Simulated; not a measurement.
## Ba3N (P6_3/mcm) as a reference phase

Aim: the relaxed structure and energy per atom of Ba3N (P6_3/mcm), a reference for formation energies.

Method: plane-wave PAW DFT, r2SCAN; relaxation of a reference phase for chemical potentials; PAW set soft_1.

## Step 1: The structure

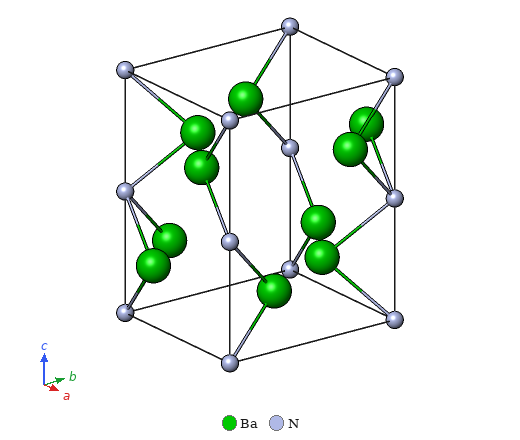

Start, viewed slightly off an axis; barium green, nitrogen light blue. Some periodic images of atoms are drawn too.

## Step 2: Reference phase

Cell and atoms are relaxed together, until forces and stress fall under their thresholds.

The input, r2scan/input.yaml:

```yaml
crystal:
  lattice:
    - [7.7955916, 0.0, 0.0]
    - [-3.8977958, 6.7511803, 0.0]
    - [0.0, 0.0, 7.111021]
  atoms:
    - { symbol: Ba, position: [0.0, 0.73069501, 0.75] }
    - { symbol: Ba, position: [0.0, 0.26930499, 0.25] }
    - { symbol: Ba, position: [0.73069501, 0.73069501, 0.25] }
    - { symbol: Ba, position: [0.73069501, 0.0, 0.75] }
    - { symbol: Ba, position: [0.26930499, 0.26930499, 0.75] }
    - { symbol: Ba, position: [0.26930499, 0.0, 0.25] }
    - { symbol: "N", position: [0.0, 0.0, 0.5] }
    - { symbol: "N", position: [0.0, 0.0, 0.0] }
basis:
  ecutwfc: 500
  xc_grid: 2
hamiltonian:
  xc: r2scan
  pseudopotentials: { kind: paw, paw: { folder: soft_1 } }
kpoints:
  mp_grid: { grid: [6, 6, 6] }
scf:
  occupations: { method: fermi_dirac, width: 0.05 }
  max_iter: 150
output:
  forces: true
  stress: true
relax:
  f_tol: 0.01
  max_steps: 60
  cell: {}
checkpoint:
  write: "../r2scan.run"
  compress: false
  write_wavefunctions: false
  write_every: 100000
```

Launch:

```bash
> dft run input.yaml --threads 4 --pin off --max-ram 6594MiB --backend cpu --events-out ev --progress --plain --runs-dir out
```

Numbers of over 12 decimals in the logs are rounded to 6 here.

The log of the run:

```text
[... repeated set-up lines and file paths are left out, and long positions are rounded to six places ...]
Engine: dft, aarch64-unknown-linux-gnu
Pseudopotentials: kind: paw
Pseudopotential: Ba, paw, valence charge 10, recommended cutoff 500 eV (meta_gga), soft_1/Ba.paw
Pseudopotential: N, paw, valence charge 5, recommended cutoff 500 eV (meta_gga), soft_1/N.paw
Functional definition: r2SCAN
  parameter k0 = 0.174
  parameter k1 = 0.065
  parameter a1 = 4.9479
  exchange = r2scan_x(k0 = k0, k1 = k1, a1 = a1)
  correlation = r2scan_c
Crystal: 8 atoms, lattice volume = 374.249 Å³
Basis set: ecut = 500 eV, 9475 PW (Γ), exchange–correlation on 120×120×108 points (8 copies of the dense FFT grid, shifted against one another)
Bands: 43, of which v1, the nominal top of the filled ones, is band 35 counted from 1 (34 counted from 0)
Symmetry: 24 space group operations
Space group: P63/mcm (ITA 193), of the structure as read, at distance tolerance 7.2e-5 Å
k-points: 28 of 216
Non-local potential: Ba, projectors of the file, l = 0: 3, l = 1: 2, l = 2: 2, l = 3: 2
Non-local potential: N, projectors of the file, l = 0: 2, l = 1: 2, l = 2: 1
PAW form: soft (Blöchl's): semilocal exchange-correlation on the pseudo side does not see the compensation charge
PAW frozen core: Ba, regenerated for the run's functional (the file was generated under x = pbe(κ = 0.804, μ = 0.219515), c = pbe(β = 0.066725))
PAW frozen core: N, regenerated for the run's functional (the file was generated under x = pbe(κ = 0.804, μ = 0.219515), c = pbe(β = 0.066725))
PAW one-centre angular grid: Ba, 302 points (default); XC on 160 Gauss nodes
PAW one-centre angular grid: N, 302 points (default); XC on 160 Gauss nodes
Initial density: superposition of atomic densities (chi_scale 0.1, normalization cell, long waves kept (reshape's long-wave potential 0.16 eV rms))
Initial wavefunctions: pseudopotential atomic-orbital guess
Functional: x = r2scan, c = r2scan; τ floored in thin density (d = 2e-4 eV/Å³)
iter 1 solved again at ethr=2.45e-3 eV; its pass at ethr=3.10e-3 eV (dr2=1.71e0 eV) is discarded
SCF iter   1: F=—  HF=-36560.264343 eV  |F-HF|=—  |Δ(HF+E_count)|=         —  Δρ=2.38e-2  dr2=1.72e0  dr2_τ=3.40e-2  ethr=2.45e-3  ⟨swp⟩=1.0  Hψ=7823  notcnv=0
preconditioner: auto → Kerker (q_TF=auto, 2.063 Å⁻¹)  [metal: Δε(μ)=0.041 eV  Ē_g=2.602 eV  σ=0.050 eV  W_gap=0.20  n_scr=70 (ndim 8)  ℏωp=8.1 eV  f_vac=0.000  D(μ)=5.44/eV (n_scr^D=26)]
SCF iter   2: F=—  HF=-36560.805612 eV  |F-HF|=—  |Δ(HF+E_count)|=   5.41e-1  Δρ=1.08e-2  dr2=1.08e0  dr2_τ=4.93e-2  ethr=2.45e-3  ⟨swp⟩=2.0  Hψ=1682  notcnv=0
SCF iter   3: F=—  HF=-36560.806892 eV  |F-HF|=—  |Δ(HF+E_count)|=   1.28e-3  Δρ=7.92e-3  dr2=3.60e-1  dr2_τ=1.34e-2  ethr=1.54e-3  ⟨swp⟩=2.0  Hψ=1889  notcnv=0
SCF iter   4: F=—  HF=-36560.817611 eV  |F-HF|=—  |Δ(HF+E_count)|=   1.07e-2  Δρ=3.57e-3  dr2=7.92e-2  dr2_τ=1.20e-3  ethr=5.15e-4  ⟨swp⟩=2.4  Hψ=1536  notcnv=0
SCF iter   5: F=—  HF=-36560.821365 eV  |F-HF|=—  |Δ(HF+E_count)|=   3.75e-3  Δρ=9.58e-4  dr2=5.73e-3  dr2_τ=7.90e-5  ethr=1.13e-4  ⟨swp⟩=3.1  Hψ=2323  notcnv=0
SCF iter   6: F=—  HF=-36560.822440 eV  |F-HF|=—  |Δ(HF+E_count)|=   1.08e-3  Δρ=1.80e-4  dr2=3.20e-4  dr2_τ=1.16e-6  ethr=8.19e-6  ⟨swp⟩=3.0  Hψ=2304  notcnv=0
SCF iter   7: F=—  HF=-36560.822529 eV  |F-HF|=—  |Δ(HF+E_count)|=   8.83e-5  Δρ=6.12e-5  dr2=3.60e-5  dr2_τ=3.01e-7  ethr=4.57e-7  ⟨swp⟩=2.0  Hψ=1975  notcnv=0
SCF iter   8: F=—  HF=-36560.822448 eV  |F-HF|=—  |Δ(HF+E_count)|=   8.07e-5  Δρ=3.05e-5  dr2=9.11e-6  dr2_τ=2.35e-7  ethr=5.14e-8  ⟨swp⟩=2.2  Hψ=1978  notcnv=0
SCF iter   9: F=—  HF=-36560.822447 eV  |F-HF|=—  |Δ(HF+E_count)|=   4.02e-7  Δρ=5.46e-6  dr2=2.14e-7  dr2_τ=1.81e-9  ethr=1.30e-8  ⟨swp⟩=2.0  Hψ=1461  notcnv=0
SCF iter  10: F=-36560.822448 eV  HF=-36560.822448 eV  |F-HF|=1.27e-8  |Δ(HF+E_count)|=   1.14e-7  Δρ=1.79e-6  dr2=2.33e-8  dr2_τ=3.81e-10  ethr=1.43e-10  ⟨swp⟩=5.0  Hψ=4329  notcnv=0
SCF 1 converged in 10 iterations: F = -36560.822448 eV  dr2 = 2.33e-8
  greatest PAW one-centre occupation: 0.954 electrons in one spin orbital (limit 2), on the Ba atom at site 4 (counted from 0), in its partial waves of l = 0
relax step   1: F+E_penalty+E_count = -36560.82244759 eV  Δ(F+E_penalty+E_count) = +0.000e0 eV  max|allowed force component| = 2.136e-1 eV/Å  Δτ_max = 0.0000 Å  P = -0.606 GPa  Ω = 374.249 Å³  (10 SCF iters, dr2 threshold 1.00e-7 eV, accepted)
[... the SCF cycles and remarks between the steps are left out from here to the last step ...]
relax step   2: F+E_penalty+E_count = -36560.55972470 eV  Δ(F+E_penalty+E_count) = +2.627e-1 eV  max|allowed force component| = 9.681e-1 eV/Å  Δτ_max = 0.1251 Å  P = +1.439 GPa  Ω = 373.158 Å³  energy of the carried Pulay correction = +6.555e-5 eV  (8 SCF iters, dr2 threshold 8.00e-7 eV, rejected (line search))
relax step   3: F+E_penalty+E_count = -36560.84650992 eV  Δ(F+E_penalty+E_count) = -2.406e-2 eV  max|allowed force component| = 2.624e-2 eV/Å  Δτ_max = 0.0145 Å  P = -0.080 GPa  Ω = 368.801 Å³  energy of the carried Pulay correction = +3.291e-4 eV  (12 SCF iters, accepted)
relax step   4: F+E_penalty+E_count = -36560.84701906 eV  Δ(F+E_penalty+E_count) = -5.091e-4 eV  max|allowed force component| = 8.095e-4 eV/Å  Δτ_max = 0.0022 Å  P = +0.005 GPa  Ω = 368.015 Å³  energy of the carried Pulay correction = +3.770e-4 eV  (6 SCF iters, dr2 threshold 4.30e-8 eV, accepted)
Initial wavefunctions: pseudopotential atomic-orbital guess (no wavefunctions were taken with the density)
iter 1 solved again at ethr=2.94e-8 eV; its pass at ethr=3.10e-3 eV (dr2=2.06e-5 eV) is discarded
SCF iter   1: F=—  HF=-36560.846760 eV  |F-HF|=—  |Δ(HF+E_count)|=         —  Δρ=1.12e-5  dr2=5.57e-8  dr2_τ=1.83e-7  ethr=2.94e-8  ⟨swp⟩=4.6  Hψ=10478  notcnv=0
SCF iter   2: F=—  HF=-36560.846667 eV  |F-HF|=—  |Δ(HF+E_count)|=   9.32e-5  Δρ=5.90e-6  dr2=2.14e-8  dr2_τ=2.83e-8  ethr=7.96e-11  ⟨swp⟩=2.5  Hψ=2237  notcnv=0
SCF iter   3: F=—  HF=-36560.846667 eV  |F-HF|=—  |Δ(HF+E_count)|=   9.09e-8  Δρ=1.45e-6  dr2=1.27e-8  dr2_τ=1.30e-9  ethr=3.06e-11  ⟨swp⟩=2.0  Hψ=2143  notcnv=0
SCF iter   4: F=—  HF=-36560.846667 eV  |F-HF|=—  |Δ(HF+E_count)|=  6.55e-11  Δρ=4.72e-7  dr2=1.75e-9  dr2_τ=5.06e-11  ethr=1.82e-11  ⟨swp⟩=2.0  Hψ=1465  notcnv=0
SCF iter   5: F=—  HF=-36560.846667 eV  |F-HF|=—  |Δ(HF+E_count)|=  5.46e-10  Δρ=1.53e-7  dr2=1.73e-10  dr2_τ=1.66e-11  ethr=2.50e-12  ⟨swp⟩=2.4  Hψ=2055  notcnv=0
SCF iter   6: F=-36560.846667 eV  HF=-36560.846667 eV  |F-HF|=5.82e-11  |Δ(HF+E_count)|=  2.26e-10  Δρ=5.25e-8  dr2=2.13e-11  dr2_τ=3.42e-13  ethr=1.00e-12  ⟨swp⟩=5.0  Hψ=4368  notcnv=0
SCF 5 converged in 6 iterations: F = -36560.846667 eV  dr2 = 2.13e-11
relax step   5: F+E_penalty+E_count = -36560.84666688 eV  Δ(F+E_penalty+E_count) = +3.522e-4 eV  max|allowed force component| = 8.965e-4 eV/Å  Δτ_max = 0.0000 Å  P = +0.005 GPa  Ω = 368.015 Å³  stress off target by 5.52e-3 GPa  SCF on the basis re-selected at this cell (its energy is not comparable with the rows above)  (6 SCF iters)
basis re-selected at this cell: Δ(F+E_penalty+E_count) = +3.522e-4 eV, ΔP = -0.000 GPa vs the last step (what re-selecting the basis moved, of the pressure what is left beyond the Pulay correction that the steps carried, after the strain that the cell walked [...]
SCF converged after 6 iterations
Free energy (F): -36560.846667 eV
Harris-Foulkes:  -36560.846667 eV  (|F-HF|=5.82e-11)
Internal energy: -36560.798451 eV  (E = F + TS)
E sigma→0 (E₀):  -36560.822559 eV
Entropy (-TS):   -0.048215 eV (-6.027 meV/atom)
Fermi energy:    6.455848 eV
--- Per-component energies (eV) ---
  E_band       = -502.286956
  E_kinetic    = 1203.152523
  E_local      = -3896.234399  (includes V_loc(G=0)·N_el)
  E_nonlocal   = 623.466892
  E_hartree    = 1400.411002
  E_xc         = -1211.990568
  E_vxc        = -990.906044  (∫ρ·V_xc dr)
  E_paw        = -31607.179770  (= ΣΔE_a)
  E_vpaw       = -294.200899  (= ΣTr[D̂ρ^β])
  E_aug_tail   = 0.000003  (compensation charges beyond the density's cutoff)
  E_vtau       = 51.612941  (kinetic-family band-sum trace: ∫τ·v_τ [+ j·A + Jᵃ·Aᵃ] dr)
  E_ewald      = -3072.787518
  E_core_change = 0.363384  (= ΣΔE_core)
  E_smearing   = -0.048215  (= −TS)
  E_closure    = 0.000000  (closes the sum)
  Σ components = -36560.846667   (vs F -36560.846667, Δ=0.00e0)
--- Forces (eV/Å), atoms counted from 1 ---
  atom   1  Ba     0.00044825    -0.00077640    -0.00000000
  atom   2  Ba    -0.00044825     0.00077640     0.00000000
  atom   3  Ba    -0.00044825    -0.00077640     0.00000000
  atom   4  Ba    -0.00089651     0.00000000    -0.00000000
  atom   5  Ba     0.00044825     0.00077640    -0.00000000
  atom   6  Ba     0.00089651    -0.00000000     0.00000000
  atom   7  N      0.00000000     0.00000000     0.00000000
  atom   8  N      0.00000000     0.00000000     0.00000000
  max |Σ_I F_I| component: 6.94e-18 eV/Å
--- Stress (GPa, compression-positive) ---
        0.004066      -0.000000       0.000000
       -0.000000       0.004066       0.000000
        0.000000       0.000000       0.005522
  P = ⅓ Tr σ = 0.0046 GPa (0.046 kbar)
--- Relaxed structure (4 steps of the walk, 3 accepted, 1 SCFs on fresh bases) ---
  F+E_penalty+E_count = -36560.84666688 eV   max|allowed force component| = 8.965e-4 eV/Å   (the final SCF, on the basis selected at the relaxed cell)
  cell:  # Å, volume = 368.0153 Å³
    - [7.772850, 0.0, 0.0]
    - [-3.886425, 6.731486, 0.0]
    - [0.0, 0.0, 7.033550]
  atoms:
    - { symbol: Ba, position: [1.1102230246251565e-16, 0.732844, 0.75] }
    - { symbol: Ba, position: [5.551115123125783e-17, 0.267156, 0.25] }
    - { symbol: Ba, position: [0.732844, 0.732844, 0.25] }
    - { symbol: Ba, position: [0.732844, 0, 0.75] }
    - { symbol: Ba, position: [0.267156, 0.267156, 0.75] }
    - { symbol: Ba, position: [0.267156, 0, 0.25] }
    - { symbol: N, position: [-1.213002608329342e-19, 0, 0.5] }
    - { symbol: N, position: [-1.213002608329342e-19, 0, 0] }
```

The job ended after 83 s (4 threads of Arm Neoverse V1, shared host; peak memory 1.4 GiB).

Step by step:

```csv
step,energy less that of the first step (eV),largest force component (eV/Å),pressure (GPa),volume (Å³)
1,0.0000,0.2136,-0.61,374.25
2,0.2627,0.9681,1.44,373.16
3,-0.0241,0.0262,-0.08,368.80
4,-0.0246,0.0008,0.01,368.02
5*,-0.0242,0.0009,0.00,368.02
```

Relaxation steps marked * repeat the geometry before them on a plane-wave basis chosen anew for their cell, so energy and pressure can jump there. Relaxation step 2 was tried and not accepted.

The run keeps the 24 symmetry operations that it works with, so distortions that break them were not tested.

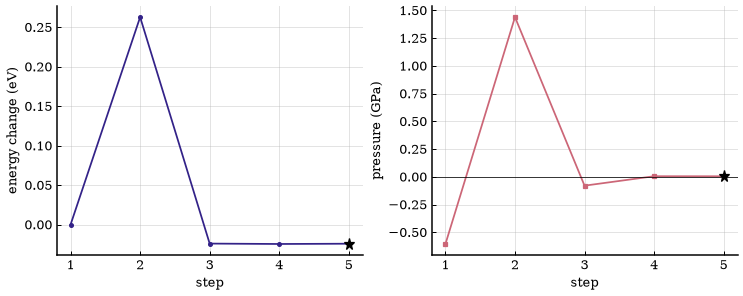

Energy and pressure along the relaxation. Stars mark steps on a basis chosen anew.

| conventional cell, symmetrised | before | after | change |
| --- | --- | --- | --- |
| a (Å) | 7.796 | 7.773 | -0.3 % |
| b (Å) | 7.796 | 7.773 | -0.3 % |
| c (Å) | 7.111 | 7.034 | -1.1 % |
| volume (Å³/atom) | 46.78 | 46.00 | -1.7 % |

The atoms that moved most (Å, as changes of fractional coordinates times the final cell):

```csv
atom,dx,dy,dz,length
Ba6,-0.017,0.000,0.000,0.017
Ba1,-0.008,0.014,0.000,0.017
Ba3,0.008,0.014,0.000,0.017
Ba5,-0.008,-0.014,0.000,0.017
Ba2,0.008,-0.014,0.000,0.017
Ba4,0.017,0.000,0.000,0.017
```

The relaxed structure:

```xyz
8
Lattice="7.7729 0.0000 0.0000 -3.8864 6.7315 0.0000 0.0000 0.0000 7.0336" Properties=species:S:1:pos:R:3 pbc="T T T"
Ba   -2.8481    4.9331    5.2752
Ba   -1.0383    1.7984    1.7584
Ba    2.8481    4.9331    1.7584
Ba    5.6963    0.0000    5.2752
Ba    1.0383    1.7984    5.2752
Ba    2.0766    0.0000    1.7584
N     0.0000    0.0000    3.5168
N     0.0000    0.0000    0.0000
```

This step gave:

```
energy per atom on the program's zero : -4570.1028 eV
```

The relaxation ends with a largest force component of 9.0e-4 eV/Å and a pressure of 0.00 GPa.

## Step 3: Summary of results

| Quantity | Value |
| --- | --- |
| formation energy from Ba (bcc) and N (N2 molecule) | -0.452 eV/atom |
| volume per atom, start and end | 46.78 and 46.00 Å³ |
| cell vectors at the end, lengths | 7.773, 7.773, 7.034 Å |

What this shows: The cell shrank by 1.7 % in volume. From the first step to the last the energy fell by 0.024 eV, across changes of basis, and the largest move was 0.017 Å (Ba6 and 5 other atoms alike). The energy per atom is on the program's own zero and has a meaning only in differences between runs alike.

[Logs are printed without paths, hosts, clocks, repeated set-up lines and the standing remarks that a program may print on its own settings, such as how far it seeks lower states.]

[Elemental Th, Pa, Ac and Ra were run at their measured lattice, without relaxation.]

[Hosts, paths, dates, database ids (printed as entryN), source tags and the programs' standing remarks are cut or masked in the printed files.]
